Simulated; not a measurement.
# BN: geometry relaxation (part 1 of 2)

The run: geometry relaxation of BN (Fmm2, 2 atoms in the cell). Method and program: DFT PBEsol, scalar-relativistic, plane waves, PAW, no spin polarisation.

The structure derives from a Materials Project entry. It belongs to a series of runs on one base structure; here: relaxed at 8 GPa.

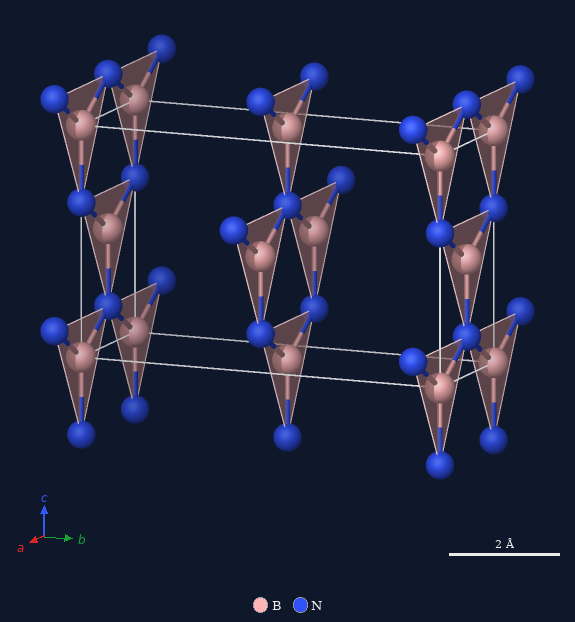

Fig. 1: The structure as given in the input (polyhedral view of the cell 4 times as large as that of the calculation, set on its symmetry axes, seen slightly off an axis; polyhedra are completed across the faces of the cell).

### Input
```yaml
crystal:
  lattice:
    - [0.0, 3.5696232217, 2.1677973122]
    - [1.2524391564, 0.0, 2.1677973122]
    - [1.2524391564, 3.5696232217, 0.0]
  atoms:
    - { symbol: B, position: [6.55587e-05, 6.55587e-05, 0.9999344413] }
    - { symbol: "N", position: [0.6666344313, 0.6666344313, 0.3333655687] }
basis:
  ecutwfc: 420
kpoints:
  mp_grid: { grid: [12, 12, 12] }
hamiltonian:
  xc: pbesol
scf:
  occupations: { method: fixed }
output:
  forces: true
  stress: true
  eigenvalues: true
  write_density: true
  write_potential: true
  elf: true
  volumetric_format: npy
relax:
  adjacent_minimum: "off"
  f_tol: 0.001
  max_steps: 60
  cell: { stress_tol: 0.02, p_target: 8.0 }
```

Launch command:
```bash
dft run input.yaml --threads 1 --pin off --max-ram 3072MiB --backend cpu --events-out ev --progress --plain --runs-dir out
```

### What the program printed
```
Engine: dft, x86_64-unknown-linux-gnu
Pseudopotentials: kind: paw
Pseudopotential: B, paw, valence charge 3, recommended cutoff 420 eV (normal), B.paw
Pseudopotential: N, paw, valence charge 5, recommended cutoff 420 eV (normal), N.paw
Functional definition: PBEsol
  exchange = pbesol_x
  correlation = pbesol_c
Crystal: 2 atoms, lattice volume = 19.383 Å³
Basis set: ecut = 420 eV, 373 PW (Γ), exchange–correlation on 60×36×54 points (8 copies of the dense FFT grid, shifted against one another)
Bands: 8, of which v1, the nominal top of the filled ones, is band 4 counted from 1 (3 counted from 0)
Symmetry: 4 space group operations
Space group: Fmm2 (ITA 42), of the structure as read, at distance tolerance 2.7e-5 Å
k-points: 280 of 1728 (time reversal used)
Non-local potential: B, projectors of the file, l = 0: 2, l = 1: 2, l = 2: 1
Non-local potential: N, projectors of the file, l = 0: 2, l = 1: 2, l = 2: 1
PAW form: soft (Blöchl's): semilocal exchange-correlation on the pseudo side does not see the compensation charge
PAW frozen core: B, regenerated for the run's functional, and the local potential with it (the file was generated under x = pbe(κ = 0.804, μ = 0.2195149727645171), c = pbe(β = 0.06672455060314922))
PAW frozen core: N, regenerated for the run's functional, and the local potential with it (the file was generated under x = pbe(κ = 0.804, μ = 0.2195149727645171), c = pbe(β = 0.06672455060314922))
PAW one-centre angular grid: B, 110 points (default); XC on 64 Gauss nodes
PAW one-centre angular grid: N, 110 points (default); XC on 64 Gauss nodes
Initial density: superposition of atomic densities (neutral atoms: chi_scale 0, normalization atom), corrected by the library's trained network
Initial wavefunctions: pseudopotential atomic-orbital guess
Functional: x = pbesol(κ = 0.804, μ = 0.12345679012345678), c = pbesol(β = 0.046)
SCF iter   1: F=—  HF=-533.780684 eV  |F-HF|=—  |Δ(HF+E_count)|=         —  Δρ=8.82e-3  dr2=1.32e-2  ethr=1.77e-3  ⟨swp⟩=3.9  Hψ=12681  notcnv=0  defer=439
preconditioner: auto → none  [insulator: Δε(μ)=3.725 eV  Ē_g=18.224 eV  n_scr=2 (ndim 8)  ℏωp=23.9 eV  f_vac=0.068  ε∞_Penn≈2.7]
SCF iter   2: F=—  HF=-533.777946 eV  |F-HF|=—  |Δ(HF+E_count)|=   2.74e-3  Δρ=3.12e-3  dr2=1.30e-3  ethr=1.65e-4  ⟨swp⟩=2.9  Hψ=5937  notcnv=0  defer=558
SCF iter   3: F=—  HF=-533.777639 eV  |F-HF|=—  |Δ(HF+E_count)|=   3.07e-4  Δρ=8.87e-4  dr2=7.50e-5  ethr=1.63e-5  ⟨swp⟩=2.2  Hψ=3661  notcnv=0  defer=559
SCF iter   4: F=—  HF=-533.777697 eV  |F-HF|=—  |Δ(HF+E_count)|=   5.81e-5  Δρ=1.21e-4  dr2=1.05e-6  ethr=9.37e-7  ⟨swp⟩=2.7  Hψ=3805  notcnv=0  defer=552
iter 5 did not close the SCF: its close was put off for the readings that it lacked (scf_convergence_deferred on its scf_iter line)
SCF iter   5: F=-533.777700 eV  HF=-533.777700 eV  |F-HF|=9.08e-8  |Δ(HF+E_count)|=   3.01e-6  Δρ=1.77e-5  dr2=1.31e-8  ethr=1.32e-8  ⟨swp⟩=2.7  Hψ=3233  notcnv=0  defer=560
SCF iter   6: F=-533.777700 eV  HF=-533.777700 eV  |F-HF|=2.96e-10  |Δ(HF+E_count)|=   9.74e-8  Δρ=8.80e-7  dr2=9.18e-11  ethr=1.63e-10  ⟨swp⟩=7.4  Hψ=14912  notcnv=0
SCF 1 converged in 6 iterations: F = -533.777700 eV  dr2 = 9.18e-11
  greatest PAW one-centre occupation: 0.795 electrons in one spin orbital (limit 2), on the N atom at site 1 (counted from 0), in its partial waves of l = 0
relax step   1: F+E_penalty+E_count = -533.77769993 eV  Δ(F+E_penalty+E_count) = +0.000e0 eV  max|allowed force component| = 1.262e-5 eV/Å  Δτ_max = 0.0000 Å  P = +0.003 GPa  Ω = 19.383 Å³  (6 SCF iters, dr2 threshold 1.00e-7 eV, accepted)
Crystal: 2 atoms, lattice volume = 18.266 Å³
Basis set: ecut = 420 eV, 337 PW (Γ), exchange–correlation on 60×36×54 points (8 copies of the dense FFT grid, shifted against one another)
Initial density: handed on by an earlier stage of this run
Initial wavefunctions: those handed on with the density
iter 1 solved again at ethr=1.98e-4 eV; its pass at ethr=3.10e-3 eV (dr2=1.59e-2 eV) is discarded
SCF iter   1: F=—  HF=-533.781197 eV  |F-HF|=—  |Δ(HF+E_count)|=         —  Δρ=8.06e-3  dr2=1.67e-2  ethr=1.98e-4  ⟨swp⟩=1.0  Hψ=18560  notcnv=0  defer=80
preconditioner: auto → none  [insulator: Δε(μ)=3.709 eV  Ē_g=18.620 eV  n_scr=2 (ndim 8)  ℏωp=24.6 eV  f_vac=0.000  ε∞_Penn≈2.7]
SCF iter   2: F=—  HF=-533.776499 eV  |F-HF|=—  |Δ(HF+E_count)|=   4.70e-3  Δρ=3.87e-3  dr2=1.89e-3  ethr=1.98e-4  ⟨swp⟩=2.8  Hψ=3824  notcnv=0  defer=558
SCF iter   3: F=—  HF=-533.776194 eV  |F-HF|=—  |Δ(HF+E_count)|=   3.05e-4  Δρ=1.19e-3  dr2=2.76e-4  ethr=2.37e-5  ⟨swp⟩=2.2  Hψ=3708  notcnv=0  defer=559
SCF iter   4: F=—  HF=-533.776215 eV  |F-HF|=—  |Δ(HF+E_count)|=   2.05e-5  Δρ=3.27e-4  dr2=8.53e-6  ethr=3.45e-6  ⟨swp⟩=2.9  Hψ=3872  notcnv=0  defer=559
SCF iter   5: F=—  HF=-533.776222 eV  |F-HF|=—  |Δ(HF+E_count)|=   7.26e-6  Δρ=1.60e-5  dr2=3.63e-8  ethr=2.50e-9  ⟨swp⟩=8.4  Hψ=18426  notcnv=0
SCF iter   6: F=-533.776222 eV  HF=-533.776222 eV  |F-HF|=6.97e-10  |Δ(HF+E_count)|=  6.75e-10  Δρ=2.04e-6  dr2=3.23e-10  ethr=4.54e-10  ⟨swp⟩=5.3  Hψ=11401  notcnv=0
SCF 2 converged in 6 iterations: F = -533.776222 eV  dr2 = 3.23e-10
  greatest PAW one-centre occupation: 0.797 electrons in one spin orbital (limit 2), on the N atom at site 1 (counted from 0), in its partial waves of l = 0
relax step   2: F+E_penalty+E_count = -533.77622221 eV  Δ(F+E_penalty+E_count) = +1.478e-3 eV  max|allowed force component| = 4.771e-3 eV/Å  Δτ_max = 0.0000 Å  P = +3.889 GPa  Ω = 18.266 Å³  energy of the carried Pulay correction = +4.467e-3 eV  (6 SCF iters, dr2 threshold 2.00e-7 eV, accepted)
Crystal: 2 atoms, lattice volume = 17.249 Å³
Basis set: ecut = 420 eV, 329 PW (Γ), exchange–correlation on 60×36×54 points (8 copies of the dense FFT grid, shifted against one another)
iter 1 solved again at ethr=1.51e-4 eV; its pass at ethr=3.10e-3 eV (dr2=1.21e-2 eV) is discarded
SCF iter   1: F=—  HF=-533.769619 eV  |F-HF|=—  |Δ(HF+E_count)|=         —  Δρ=7.39e-3  dr2=1.28e-2  ethr=1.51e-4  ⟨swp⟩=1.0  Hψ=18699  notcnv=0  defer=211
preconditioner: auto → none  [insulator: Δε(μ)=3.420 eV  Ē_g=18.846 eV  n_scr=2 (ndim 8)  ℏωp=25.3 eV  f_vac=0.000  ε∞_Penn≈2.8]
SCF iter   2: F=—  HF=-533.766427 eV  |F-HF|=—  |Δ(HF+E_count)|=   3.19e-3  Δρ=3.61e-3  dr2=1.51e-3  ethr=1.51e-4  ⟨swp⟩=2.8  Hψ=3809  notcnv=0  defer=558
SCF iter   3: F=—  HF=-533.766278 eV  |F-HF|=—  |Δ(HF+E_count)|=   1.49e-4  Δρ=1.20e-3  dr2=2.33e-4  ethr=1.88e-5  ⟨swp⟩=2.6  Hψ=3794  notcnv=0  defer=559
SCF iter   4: F=—  HF=-533.766312 eV  |F-HF|=—  |Δ(HF+E_count)|=   3.46e-5  Δρ=3.03e-4  dr2=6.65e-6  ethr=2.92e-6  ⟨swp⟩=2.9  Hψ=3757  notcnv=0  defer=556
SCF iter   5: F=—  HF=-533.766318 eV  |F-HF|=—  |Δ(HF+E_count)|=   5.88e-6  Δρ=1.28e-5  dr2=1.66e-8  ethr=2.50e-9  ⟨swp⟩=8.6  Hψ=18161  notcnv=0
SCF iter   6: F=-533.766318 eV  HF=-533.766318 eV  |F-HF|=3.25e-10  |Δ(HF+E_count)|=   6.37e-9  Δρ=1.84e-6  dr2=2.73e-10  ethr=2.07e-10  ⟨swp⟩=5.1  Hψ=11220  notcnv=0
SCF 3 converged in 6 iterations: F = -533.766318 eV  dr2 = 2.73e-10
  greatest PAW one-centre occupation: 0.798 electrons in one spin orbital (limit 2), on the N atom at site 1 (counted from 0), in its partial waves of l = 0
relax step   3: F+E_penalty+E_count = -533.76631835 eV  Δ(F+E_penalty+E_count) = +9.904e-3 eV  max|allowed force component| = 9.896e-3 eV/Å  Δτ_max = 0.0001 Å  P = +6.438 GPa  Ω = 17.249 Å³  energy of the carried Pulay correction = +8.788e-3 eV  (6 SCF iters, dr2 threshold 2.00e-7 eV, accepted)
Crystal: 2 atoms, lattice volume = 16.326 Å³
Basis set: ecut = 420 eV, 301 PW (Γ), exchange–correlation on 60×36×54 points (8 copies of the dense FFT grid, shifted against one another)
iter 1 solved again at ethr=1.11e-4 eV; its pass at ethr=3.10e-3 eV (dr2=8.85e-3 eV) is discarded
SCF iter   1: F=—  HF=-533.748780 eV  |F-HF|=—  |Δ(HF+E_count)|=         —  Δρ=6.84e-3  dr2=9.38e-3  ethr=1.11e-4  ⟨swp⟩=1.0  Hψ=18898  notcnv=0  defer=332
preconditioner: auto → none  [insulator: Δε(μ)=3.004 eV  Ē_g=19.035 eV  n_scr=2 (ndim 8)  ℏωp=26.0 eV  f_vac=0.000  ε∞_Penn≈2.9]
SCF iter   2: F=—  HF=-533.746884 eV  |F-HF|=—  |Δ(HF+E_count)|=   1.90e-3  Δρ=3.41e-3  dr2=1.19e-3  ethr=1.11e-4  ⟨swp⟩=2.9  Hψ=3781  notcnv=0  defer=559
SCF iter   3: F=—  HF=-533.746869 eV  |F-HF|=—  |Δ(HF+E_count)|=   1.50e-5  Δρ=1.22e-3  dr2=2.01e-4  ethr=1.49e-5  ⟨swp⟩=2.6  Hψ=3791  notcnv=0  defer=559
SCF iter   4: F=—  HF=-533.746905 eV  |F-HF|=—  |Δ(HF+E_count)|=   3.59e-5  Δρ=2.81e-4  dr2=5.12e-6  ethr=2.51e-6  ⟨swp⟩=2.9  Hψ=3732  notcnv=0  defer=524
SCF iter   5: F=—  HF=-533.746910 eV  |F-HF|=—  |Δ(HF+E_count)|=   5.15e-6  Δρ=1.28e-5  dr2=1.14e-8  ethr=2.50e-9  ⟨swp⟩=8.4  Hψ=17751  notcnv=0
SCF iter   6: F=-533.746910 eV  HF=-533.746910 eV  |F-HF|=2.39e-10  |Δ(HF+E_count)|=   5.92e-9  Δρ=1.78e-6  dr2=2.36e-10  ethr=1.43e-10  ⟨swp⟩=4.7  Hψ=10600  notcnv=0
SCF 4 converged in 6 iterations: F = -533.746910 eV  dr2 = 2.36e-10
relax step   4: F+E_penalty+E_count = -533.74691038 eV  Δ(F+E_penalty+E_count) = +1.941e-2 eV  max|allowed force component| = 1.416e-2 eV/Å  Δτ_max = 0.0002 Å  P = +7.636 GPa  Ω = 16.326 Å³  energy of the carried Pulay correction = +1.293e-2 eV  (6 SCF iters, dr2 threshold 2.00e-7 eV, accepted)
Crystal: 2 atoms, lattice volume = 15.872 Å³
Basis set: ecut = 420 eV, 303 PW (Γ), exchange–correlation on 60×36×54 points (8 copies of the dense FFT grid, shifted against one another)
iter 1 solved again at ethr=2.29e-5 eV; its pass at ethr=3.10e-3 eV (dr2=1.83e-3 eV) is discarded
SCF iter   1: F=—  HF=-533.730100 eV  |F-HF|=—  |Δ(HF+E_count)|=         —  Δρ=3.52e-3  dr2=2.20e-3  ethr=2.29e-5  ⟨swp⟩=1.9  Hψ=18211  notcnv=0  defer=475
preconditioner: auto → none  [insulator: Δε(μ)=2.716 eV  Ē_g=19.111 eV  n_scr=2 (ndim 8)  ℏωp=26.4 eV  f_vac=0.000  ε∞_Penn≈2.9]
SCF iter   2: F=—  HF=-533.729768 eV  |F-HF|=—  |Δ(HF+E_count)|=   3.31e-4  Δρ=1.78e-3  dr2=2.99e-4  ethr=2.29e-5  ⟨swp⟩=2.8  Hψ=3790  notcnv=0  defer=560
SCF iter   3: F=—  HF=-533.729787 eV  |F-HF|=—  |Δ(HF+E_count)|=   1.86e-5  Δρ=6.57e-4  dr2=5.40e-5  ethr=3.74e-6  ⟨swp⟩=2.7  Hψ=3805  notcnv=0  defer=560
SCF iter   4: F=—  HF=-533.729797 eV  |F-HF|=—  |Δ(HF+E_count)|=   1.04e-5  Δρ=1.38e-4  dr2=1.17e-6  ethr=6.75e-7  ⟨swp⟩=2.5  Hψ=3360  notcnv=0  defer=12
SCF iter   5: F=-533.729798 eV  HF=-533.729798 eV  |F-HF|=1.65e-9  |Δ(HF+E_count)|=   9.44e-7  Δρ=7.03e-6  dr2=2.64e-9  ethr=2.50e-9  ⟨swp⟩=9.9  Hψ=16695  notcnv=0
SCF 5 converged in 5 iterations: F = -533.729798 eV  dr2 = 2.64e-9
relax step   5: F+E_penalty+E_count = -533.72979829 eV  Δ(F+E_penalty+E_count) = +1.711e-2 eV  max|allowed force component| = 3.795e-2 eV/Å  Δτ_max = 0.0012 Å  P = +7.982 GPa  Ω = 15.872 Å³  energy of the carried Pulay correction = +1.505e-2 eV  (5 SCF iters, dr2 threshold 2.00e-7 eV, accepted)
Crystal: 2 atoms, lattice volume = 15.883 Å³
iter 1 solved again at ethr=3.93e-8 eV; its pass at ethr=3.10e-3 eV (dr2=3.14e-6 eV) is discarded
SCF iter   1: F=—  HF=-533.730320 eV  |F-HF|=—  |Δ(HF+E_count)|=         —  Δρ=1.72e-4  dr2=2.86e-6  ethr=3.93e-8  ⟨swp⟩=2.1  Hψ=16340  notcnv=0  defer=40
preconditioner: auto → none  [insulator: Δε(μ)=2.687 eV  Ē_g=19.093 eV  n_scr=2 (ndim 8)  ℏωp=26.4 eV  f_vac=0.000  ε∞_Penn≈2.9]
SCF iter   2: F=—  HF=-533.730319 eV  |F-HF|=—  |Δ(HF+E_count)|=   4.66e-7  Δρ=7.70e-5  dr2=3.95e-7  ethr=3.57e-8  ⟨swp⟩=2.1  Hψ=3260  notcnv=0  defer=42
SCF iter   3: F=-533.730319 eV  HF=-533.730319 eV  |F-HF|=4.10e-8  |Δ(HF+E_count)|=   2.52e-8  Δρ=2.64e-5  dr2=7.45e-8  ethr=2.50e-9  ⟨swp⟩=9.8  Hψ=16475  notcnv=0
SCF 6 converged in 3 iterations: F = -533.730319 eV  dr2 = 7.45e-8
relax step   6: F+E_penalty+E_count = -533.73031902 eV  Δ(F+E_penalty+E_count) = -5.207e-4 eV  max|allowed force component| = 3.483e-4 eV/Å  Δτ_max = 0.0006 Å  P = +8.000 GPa  Ω = 15.883 Å³  energy of the carried Pulay correction = +1.500e-2 eV  (3 SCF iters, dr2 threshold 2.00e-7 eV, accepted)
Basis set: ecut = 420 eV, 303 PW (Γ), exchange–correlation on 50×36×48 points (8 copies of the dense FFT grid, shifted against one another)
Initial wavefunctions: pseudopotential atomic-orbital guess (no wavefunctions were taken with the density)
iter 1 solved again at ethr=1.23e-7 eV; its pass at ethr=3.10e-3 eV (dr2=9.84e-6 eV) is discarded
SCF iter   1: F=—  HF=-533.726021 eV  |F-HF|=—  |Δ(HF+E_count)|=         —  Δρ=5.56e-4  dr2=6.01e-6  ethr=1.23e-7  ⟨swp⟩=2.3  Hψ=18291  notcnv=0  defer=512
preconditioner: auto → none  [insulator: Δε(μ)=2.687 eV  Ē_g=19.094 eV  n_scr=2 (ndim 8)  ℏωp=26.4 eV  f_vac=0.000  ε∞_Penn≈2.9]
SCF iter   2: F=—  HF=-533.726035 eV  |F-HF|=—  |Δ(HF+E_count)|=   1.47e-5  Δρ=2.70e-4  dr2=1.45e-6  ethr=7.51e-8  ⟨swp⟩=2.6  Hψ=3370  notcnv=0  defer=204
SCF iter   3: F=—  HF=-533.726040 eV  |F-HF|=—  |Δ(HF+E_count)|=   4.63e-6  Δρ=8.72e-5  dr2=3.70e-7  ethr=1.81e-8  ⟨swp⟩=2.5  Hψ=3325  notcnv=0
SCF iter   4: F=—  HF=-533.726040 eV  |F-HF|=—  |Δ(HF+E_count)|=   3.01e-7  Δρ=7.45e-6  dr2=2.27e-9  ethr=4.63e-9  ⟨swp⟩=2.3  Hψ=3321  notcnv=0
SCF iter   5: F=—  HF=-533.726040 eV  |F-HF|=—  |Δ(HF+E_count)|=   3.62e-9  Δρ=6.63e-7  dr2=2.16e-11  ethr=2.84e-11  ⟨swp⟩=2.7  Hψ=3396  notcnv=0
SCF iter   6: F=-533.726040 eV  HF=-533.726040 eV  |F-HF|=0.00e0  |Δ(HF+E_count)|=  3.16e-11  Δρ=4.98e-8  dr2=1.43e-13  ethr=1.00e-12  ⟨swp⟩=6.5  Hψ=11384  notcnv=0
SCF 7 converged in 6 iterations: F = -533.726040 eV  dr2 = 1.43e-13
relax step   7: F+E_penalty+E_count = -533.72604038 eV  Δ(F+E_penalty+E_count) = +4.279e-3 eV  max|allowed force component| = 7.867e-4 eV/Å  Δτ_max = 0.0000 Å  P = +7.509 GPa  Ω = 15.883 Å³  stress off target by 6.96e-1 GPa  SCF on the basis re-selected at this cell (its energy is not comparable with the rows above)  (6 SCF iters)
basis re-selected at this cell: Δ(F+E_penalty+E_count) = +4.279e-3 eV, ΔP = -0.491 GPa vs the last step (what re-selecting the basis moved, of the pressure what is left beyond the Pulay correction that the steps carried, after the strain that the cell walked since its last selection, with what the two solves' SCF thresholds leave and, on support functions, any second-order correction that the steps lacked; it is no measure of the basis error at this ecutwfc). The dense FFT grid was sized anew with the basis: this SCF ran on 25×18×24 points, the steps before it on 30×18×27, so part of this shift can come from that change (see relax.cell in the input reference). This SCF's stress stands 6.96e-1 GPa from its target on what of the cell is left free (relax.cell.stress_tol is 2.00e-2 GPa) and its largest allowed force component is 7.87e-4 eV/Å (relax.f_tol is 1.00e-3 eV/Å): not within both, so this SCF does not close the relaxation
Crystal: 2 atoms, lattice volume = 15.760 Å³
iter 1 solved again at ethr=3.14e-6 eV; its pass at ethr=3.10e-3 eV (dr2=2.51e-4 eV) is discarded
SCF iter   1: F=—  HF=-533.720771 eV  |F-HF|=—  |Δ(HF+E_count)|=         —  Δρ=1.07e-3  dr2=2.22e-4  ethr=3.14e-6  ⟨swp⟩=2.0  Hψ=16958  notcnv=0  defer=552
preconditioner: auto → none  [insulator: Δε(μ)=2.628 eV  Ē_g=19.137 eV  n_scr=2 (ndim 8)  ℏωp=26.5 eV  f_vac=0.000  ε∞_Penn≈2.9]
SCF iter   2: F=—  HF=-533.720723 eV  |F-HF|=—  |Δ(HF+E_count)|=   4.81e-5  Δρ=5.11e-4  dr2=2.71e-5  ethr=2.77e-6  ⟨swp⟩=2.5  Hψ=3527  notcnv=0  defer=483
SCF iter   3: F=—  HF=-533.720721 eV  |F-HF|=—  |Δ(HF+E_count)|=   1.31e-6  Δρ=1.78e-4  dr2=4.30e-6  ethr=3.38e-7  ⟨swp⟩=2.5  Hψ=3272  notcnv=0  defer=5
SCF iter   4: F=-533.720722 eV  HF=-533.720722 eV  |F-HF|=7.40e-8  |Δ(HF+E_count)|=   7.70e-7  Δρ=4.07e-5  dr2=1.06e-7  ethr=2.50e-9  ⟨swp⟩=8.1  Hψ=16935  notcnv=0
SCF 8 converged in 4 iterations: F = -533.720722 eV  dr2 = 1.06e-7
relax step   8: F+E_penalty+E_count = -533.72072212 eV  Δ(F+E_penalty+E_count) = +5.318e-3 eV  max|allowed force component| = 1.575e-3 eV/Å  Δτ_max = 0.0001 Å  P = +8.032 GPa  Ω = 15.760 Å³  energy of the carried Pulay correction = +5.816e-4 eV  (4 SCF iters, dr2 threshold 2.00e-7 eV, accepted)
Crystal: 2 atoms, lattice volume = 15.768 Å³
iter 1 solved again at ethr=1.49e-8 eV; its pass at ethr=3.10e-3 eV (dr2=1.19e-6 eV) is discarded
SCF iter   1: F=—  HF=-533.721108 eV  |F-HF|=—  |Δ(HF+E_count)|=         —  Δρ=7.47e-5  dr2=9.78e-7  ethr=1.49e-8  ⟨swp⟩=2.0  Hψ=16268  notcnv=0
preconditioner: auto → none  [insulator: Δε(μ)=2.624 eV  Ē_g=19.128 eV  n_scr=2 (ndim 8)  ℏωp=26.4 eV  f_vac=0.000  ε∞_Penn≈2.9]
SCF iter   2: F=—  HF=-533.721108 eV  |F-HF|=—  |Δ(HF+E_count)|=   3.41e-7  Δρ=2.75e-5  dr2=9.65e-8  ethr=1.22e-8  ⟨swp⟩=2.4  Hψ=3248  notcnv=0
SCF iter   3: F=—  HF=-533.721108 eV  |F-HF|=—  |Δ(HF+E_count)|=   3.48e-8  Δρ=7.73e-6  dr2=1.04e-8  ethr=1.21e-9  ⟨swp⟩=2.4  Hψ=3319  notcnv=0
SCF iter   4: F=-533.721108 eV  HF=-533.721108 eV  |F-HF|=6.82e-12  |Δ(HF+E_count)|=   3.37e-9  Δρ=1.34e-6  dr2=9.83e-11  ethr=1.15e-10  ⟨swp⟩=7.9  Hψ=13557  notcnv=0
SCF 9 converged in 4 iterations: F = -533.721108 eV  dr2 = 9.83e-11
relax step   9: F+E_penalty+E_count = -533.72110836 eV  Δ(F+E_penalty+E_count) = -3.862e-4 eV  max|allowed force component| = 1.809e-4 eV/Å  Δτ_max = 0.0000 Å  P = +7.998 GPa  Ω = 15.768 Å³  energy of the carried Pulay correction = +5.413e-4 eV  (4 SCF iters, dr2 threshold 9.17e-9 eV, accepted)
iter 1 solved again at ethr=4.63e-8 eV; its pass at ethr=3.10e-3 eV (dr2=3.71e-6 eV) is discarded
```

The PBEsol cell relaxation behind this (2 atoms in its input) took 2.8 min of wall time on one thread of Intel Xeon at 2.5 GHz (Skylake/Cascade Lake), with a peak memory of 0.39 GiB. The host was shared, so the time is rough. The program was a development build.
